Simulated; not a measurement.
# Counting the atoms in a cell of CsO₂

CsO₂ (space group Cmmm, No. 65), a = 4.789 Å, b = 6.570 Å and c = 3.996 Å. Cell and atoms were relaxed with r²SCAN.

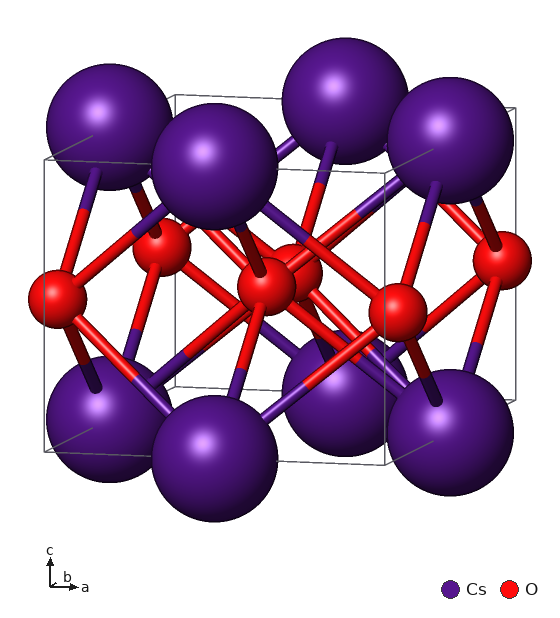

An atom on a face belongs half to this cell, one on an edge a quarter and one at a corner an eighth, since the neighbouring cells share it. That gives:

| element | place | drawn | share of each | atoms |
| --- | --- | --- | --- | --- |
| Cs | on an edge | 8 | 1/4 | 2 |
| O | on a face | 4 | 1/2 | 2 |
| O | inside | 2 | 1 | 2 |

So the cell holds 2 Cs and 4 O, which is two formula units of CsO₂.

Its volume is 125.74 Å³ and the atoms in it weigh 329.81 u, so the density is 329.81 × 1.6605 / 125.74 = 4.36 g/cm³.

Whether CsO₂ takes this structure at room conditions isn't tested here.

Cost of the run (cell relaxation, r2SCAN, spin-polarised, CsO2, 3 atoms, k-mesh 10×10×10, cutoff 500 eV): 52 s of wall time on 4 threads of Arm Neoverse V2, shared host.
